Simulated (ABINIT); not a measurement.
## MgAu: positron calculation (part 1 of 2)

MgAu (Pm-3m, 2 atoms in the cell), computed with Kohn-Sham DFT of a periodic cell, LDA, JTH PAW LDA v2.0, no spin polarisation (ABINIT 10.8.3).

The structure derives from an entry of the Crystallography Open Database.

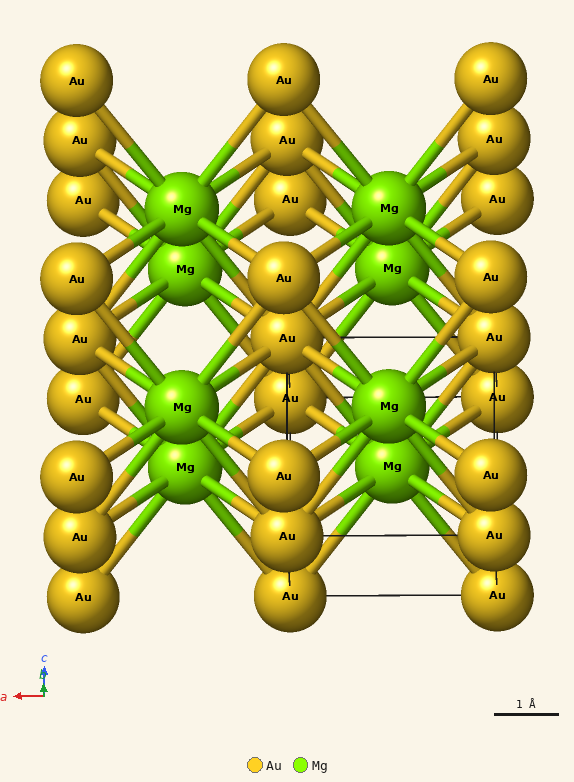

Fig. 1: The structure as given in the input (ball-and-stick view of the cell of the calculation, repeated 2 × 2 × 2, seen at an oblique angle). An atom can appear more than once, as a periodic image.

Input
```
# Datasets
ndtset 2

# Pseudopotentials
pp_dirpath "./"
pseudos "Au.LDA_PW-JTH.xml, Mg.LDA_PW-JTH.xml"

# Structure
acell 3*1.0
rprim
     6.1586174402     0.0000000000     0.0000000000
     0.0000000000     6.1586174402     0.0000000000
     0.0000000000     0.0000000000     6.1586174402
ntypat 2
znucl 79 12
natom 2
typat 1 2
xred
            0.0            0.0            0.0
            1/2            1/2            1/2

# Plane-wave basis
ecut 15.0
pawecutdg 30.0

# Exchange and correlation
ixc 7

# SCF cycle
nstep 80

# Output
iomode 3
prteig 0
prtebands 0
prtwf 0

# Dataset 1: electrons
kptopt1 1
ngkpt1 6 6 6
nshiftk1 1
shiftk1 0.0 0.0 0.0
nband1 15
occopt1 3
tsmear1 0.1 eV
tolvrs1 1.0e-10
prtden1 1

# Dataset 2: positron in the electrons' density
positron2 1
ixcpositron2 1
getden2 1
kptopt2 0
nkpt2 1
kpt2 0.0 0.0 0.0
nband2 1
occopt2 2
occ2 1.0
posocc2 1.0
toldfe2 1.0e-7
nline2 10
nnsclo2 2
optforces2 0
optstress2 0
prtden2 0
```

Run as:
```bash
abinit run.abi > log 2>&1
```

The program's output
```
.Version 10.8.3 of ABINIT
 DATASET    1 : space group Pm -3 m (#221); Bravais cP (primitive cubic)
================================================================================
 Values of the parameters that define the memory need for DATASET  1.
     intxc =       0    ionmov =       0      iscf =      17    lmnmax =      18
     lnmax =       6     mgfft =      24  mpssoang =       3    mqgrid =    3001
     natom =       2  nloc_mem =       2    nspden =       1   nspinor =       1
    nsppol =       1      nsym =      48    n1xccc =       1    ntypat =       2
    occopt =       3   xclevel =       1
       mpw =         669          nfft =       13824          nkpt =          20
 PAW method is used; the additional fine FFT grid is defined by:
   mgfftf=        32    nfftf =     32768
================================================================================
================================================================================

 DATASET    2 : space group Pm -3 m (#221); Bravais cP (primitive cubic)
================================================================================
 Values of the parameters that define the memory need for DATASET  2.
     intxc =       0    ionmov =       0      iscf =      17    lmnmax =      18
     lnmax =       6     mgfft =      24  mpssoang =       3    mqgrid =    3001
     natom =       2  nloc_mem =       2    nspden =       1   nspinor =       1
    nsppol =       1      nsym =      48    n1xccc =       1    ntypat =       2
    occopt =       2   xclevel =       1
       mpw =         310          nfft =       13824          nkpt =           1
 PAW method is used; the additional fine FFT grid is defined by:
   mgfftf=        32    nfftf =     32768
================================================================================
================================================================================

--------------------------------------------------------------------------------
------------- Echo of variables that govern the present computation ------------
--------------------------------------------------------------------------------
 -outvars: echo values of preprocessed input variables --------
            acell      1.0000000000E+00  1.0000000000E+00  1.0000000000E+00 Bohr
              amu      1.96966540E+02  2.43050000E+01
             ecut      1.50000000E+01 Hartree
           getden1          0
           getden2          1
              ixc           7
           jdtset        1    2
           kptopt1          1
           kptopt2          0
         kptrlatt        6    0    0      0    6    0      0    0    6
          kptrlen1     3.69517046E+01
          kptrlen2     3.00000000E+01
            natom           2
            nband1         15
            nband2          1
           ndtset           2
            ngfft          24      24      24
          ngfftdg          32      32      32
             nkpt1         20
             nkpt2          1
            nline1          4
            nline2         10
           nnsclo1          0
           nnsclo2          2
            nstep          80
             nsym          48
           ntypat           2
           occopt1          3
           occopt2          2
        optforces1          2
        optforces2          0
        optstress1          1
        optstress2          0
        pawecutdg      3.00000000E+01 Hartree
         positron1          0
         positron2          1
           prtden1          1
           prtden2          0
        prtebands           0
           prteig           0
            prtwf           0
            rprim      6.1586174402E+00  0.0000000000E+00  0.0000000000E+00
                       0.0000000000E+00  6.1586174402E+00  0.0000000000E+00
                       0.0000000000E+00  0.0000000000E+00  6.1586174402E+00
           shiftk1     0.00000000E+00  0.00000000E+00  0.00000000E+00
           shiftk2     5.00000000E-01  5.00000000E-01  5.00000000E-01
          spgroup         221
           toldfe1     0.00000000E+00 Hartree
           toldfe2     1.00000000E-07 Hartree
           tolvrs1     1.00000000E-10
           tolvrs2     0.00000000E+00
           tsmear1     3.67493222E-03 Hartree
           tsmear2     1.00000000E-02 Hartree
            typat      1  2
           useylm           1
           xangst      0.0000000000E+00  0.0000000000E+00  0.0000000000E+00
                       1.6294999989E+00  1.6294999989E+00  1.6294999989E+00
            xcart      0.0000000000E+00  0.0000000000E+00  0.0000000000E+00
                       3.0793087201E+00  3.0793087201E+00  3.0793087201E+00
             xred      0.0000000000E+00  0.0000000000E+00  0.0000000000E+00
                       5.0000000000E-01  5.0000000000E-01  5.0000000000E-01
            znucl       79.00000   12.00000

================================================================================

 chkinp: Checking input parameters for consistency, jdtset=   1.

 chkinp: Checking input parameters for consistency, jdtset=   2.

================================================================================
== DATASET  1 ==================================================================

--- !DatasetInfo
iteration_state: {dtset: 1, }
dimensions: {natom: 2, nkpt: 20, mband: 15, nsppol: 1, nspinor: 1, nspden: 1, mpw: 669, }
cutoff_energies: {ecut:  15.0, pawecutdg:  30.0, }
electrons: {nelect:   2.10000000E+01, charge:   0.00000000E+00, occopt:   3.00000000E+00, tsmear:   3.67493222E-03, }
meta: {optdriver: 0, ionmov: 0, optcell: 0, iscf: 17, paral_kgb: 0, }
...

 Exchange-correlation functional for the present dataset will be:
  LDA: Perdew-Wang 92 LSD fit to Ceperley-Alder data - ixc=7
  J.P.Perdew and Y.Wang, PRB 45, 13244 (1992)

 Real(R)+Recip(G) space primitive vectors, cartesian coordinates (Bohr,Bohr^-1):
 R(1)=  6.1586174  0.0000000  0.0000000  G(1)=  0.1623741  0.0000000  0.0000000
 R(2)=  0.0000000  6.1586174  0.0000000  G(2)=  0.0000000  0.1623741  0.0000000
 R(3)=  0.0000000  0.0000000  6.1586174  G(3)=  0.0000000  0.0000000  0.1623741
 Unit cell volume ucvol=  2.3358755E+02 bohr^3
 Angles (23,13,12)=  9.00000000E+01  9.00000000E+01  9.00000000E+01 degrees

 Coarse grid specifications (used for wave-functions):

 getcut: wavevector=  0.0000  0.0000  0.0000  ngfft=  24  24  24
         ecut(hartree)=     15.000   => boxcut(ratio)=   2.23520

 getcut : COMMENT -
  Note that boxcut > 2.2 ; recall that boxcut=Gcut(box)/Gcut(sphere) = 2
  is sufficient for exact treatment of convolution.
  Such a large boxcut is a waste : you could raise ecut
  e.g. ecut=   18.735522 Hartrees makes boxcut=2

 Fine grid specifications (used for densities):

 getcut: wavevector=  0.0000  0.0000  0.0000  ngfft=  32  32  32
         ecut(hartree)=     30.000   => boxcut(ratio)=   2.10737

--- Pseudopotential description ------------------------------------------------
- pspini: atom type   1  psp file is ./Au.LDA_PW-JTH.xml
 Pseudopotential format is: paw10
 basis_size (lnmax)=  6 (lmn_size= 18), orbitals=   0   0   1   1   2   2
 Spheres core radius: rc_sph= 2.50869560
 Shapefunction is SIN type: shapef(r)=[sin(pi*r/rshp)/(pi*r/rshp)]**2
 Radius for shape functions =  2.26305713
 Compensation charge density is not taken into account in XC energy/potential

- pspini: atom type   2  psp file is ./Mg.LDA_PW-JTH.xml
 Pseudopotential format is: paw10
 basis_size (lnmax)=  4 (lmn_size=  8), orbitals=   0   0   1   1
 Spheres core radius: rc_sph= 1.90157919
 Shapefunction is SIN type: shapef(r)=[sin(pi*r/rshp)/(pi*r/rshp)]**2
 Radius for shape functions =  1.70710089
 Compensation charge density is not taken into account in XC energy/potential

   9.42700816E+02                                ecore*ucvol(ha*bohr**3)
--------------------------------------------------------------------------------

================================================================================

--- !BeginCycle
iteration_state: {dtset: 1, }
solver: {iscf: 17, nstep: 80, nline: 4, wfoptalg: 10, }
tolerances: {tolvrs: 1.00E-10, }
...

     iter   Etot(hartree)      deltaE(h)  residm     nres2
 ETOT  1  -97.251501196108    -9.725E+01 8.358E+00 8.555E+00
 ETOT  2  -97.955881421932    -7.044E-01 2.085E-02 9.820E+00
 ETOT  3  -97.858851837037     9.703E-02 3.755E-03 1.537E+00
 ETOT  4  -97.856449627192     2.402E-03 3.667E-03 2.706E-01
 ETOT  5  -97.859116365710    -2.667E-03 4.530E-04 3.502E-01
 ETOT  6  -97.858604187044     5.122E-04 2.376E-04 1.531E-01
 ETOT  7  -97.858711827968    -1.076E-04 1.310E-04 1.128E-01
 ETOT  8  -97.860095552920    -1.384E-03 9.402E-05 5.911E-01
 ETOT  9  -97.859087197295     1.008E-03 3.681E-04 9.264E-02
 ETOT 10  -97.860298570565    -1.211E-03 8.856E-04 3.640E-01
 ETOT 11  -97.861309992912    -1.011E-03 2.476E-04 6.137E-01
 ETOT 12  -97.861401564887    -9.157E-05 7.353E-04 6.791E-01
 ETOT 13  -97.860543907774     8.577E-04 1.979E-04 4.985E-01
 ETOT 14  -97.860509724804     3.418E-05 2.345E-04 4.724E-01
 ETOT 15  -97.858357574633     2.152E-03 2.588E-04 2.385E-02
 ETOT 16  -97.858469267037    -1.117E-04 1.348E-04 1.351E-02
 ETOT 17  -97.858503117684    -3.385E-05 1.245E-04 8.167E-03
 ETOT 18  -97.858474980408     2.814E-05 1.879E-04 4.727E-04
 ETOT 19  -97.858476805520    -1.825E-06 4.489E-05 1.468E-04
 ETOT 20  -97.858476312797     4.927E-07 8.019E-05 6.108E-05
 ETOT 21  -97.858476497218    -1.844E-07 1.849E-05 7.874E-05
 ETOT 22  -97.858476220229     2.770E-07 3.930E-05 6.424E-06
 ETOT 23  -97.858476229954    -9.724E-09 9.010E-06 7.354E-07
 ETOT 24  -97.858476229760     1.943E-10 2.329E-05 1.575E-08
 ETOT 25  -97.858476231517    -1.757E-09 5.052E-06 2.042E-07
 ETOT 26  -97.858476230601     9.165E-10 1.383E-05 3.824E-10
 ETOT 27  -97.858476231448    -8.476E-10 3.018E-06 1.811E-07
 ETOT 28  -97.858476230806     6.423E-10 8.318E-06 4.458E-08
 ETOT 29  -97.858476230694     1.116E-10 1.829E-06 1.013E-08
 ETOT 30  -97.858476230675     1.901E-11 5.017E-06 2.008E-09
 ETOT 31  -97.858476230688    -1.245E-11 1.110E-06 9.045E-10
 ETOT 32  -97.858476230686     1.947E-12 3.031E-06 2.649E-10
 ETOT 33  -97.858476230686    -1.279E-13 8.309E-07 8.862E-11

 At SCF step   33       nres2   =  8.86E-11 < tolvrs=  1.00E-10 =>converged.

 Cartesian components of stress tensor (hartree/bohr^3)
  sigma(1 1)=  1.24227111E-04  sigma(3 2)=  0.00000000E+00
  sigma(2 2)=  1.24227111E-04  sigma(3 1)=  0.00000000E+00
  sigma(3 3)=  1.24227111E-04  sigma(2 1)=  0.00000000E+00

--- !ResultsGS
iteration_state: {dtset: 1, }
comment   : Summary of ground state results
lattice_vectors:
- [  6.1586174,   0.0000000,   0.0000000, ]
- [  0.0000000,   6.1586174,   0.0000000, ]
- [  0.0000000,   0.0000000,   6.1586174, ]
lattice_lengths: [   6.15862,    6.15862,    6.15862, ]
lattice_angles: [ 90.000,  90.000,  90.000, ] # degrees, (23, 13, 12)
lattice_volume:   2.3358755E+02
convergence: {deltae: -1.279E-13, res2:  8.862E-11, residm:  8.309E-07, diffor: null, }
etotal    :  -9.78584762E+01
entropy   :   0.00000000E+00
fermie    :   2.59912706E-01
cartesian_stress_tensor: # hartree/bohr^3
- [  1.24227111E-04,   0.00000000E+00,   0.00000000E+00, ]
- [  0.00000000E+00,   1.24227111E-04,   0.00000000E+00, ]
- [  0.00000000E+00,   0.00000000E+00,   1.24227111E-04, ]
pressure_GPa:  -3.6549E+00
xred      :
- [  0.0000E+00,   0.0000E+00,   0.0000E+00, Au]
- [  5.0000E-01,   5.0000E-01,   5.0000E-01, Mg]
cartesian_forces: # hartree/bohr
- [ -0.00000000E+00,  -0.00000000E+00,  -0.00000000E+00, ]
- [ -0.00000000E+00,  -0.00000000E+00,  -0.00000000E+00, ]
force_length_stats: {min:   0.00000000E+00, max:   0.00000000E+00, mean:   0.00000000E+00, }
...

 Integrated electronic density in atomic spheres:
 ------------------------------------------------
 Atom  Sphere_radius  Integrated_density
    1        2.50870          9.51413769
    2        1.90158          8.22992426

================================================================================

 ----iterations are completed or convergence reached----
```

Time and hardware: a run of the ABINIT calculation behind this (2 atoms in its input) needed 16 s of wall time on one thread of Arm Neoverse V1. The host was shared with other jobs, which can slow a run.
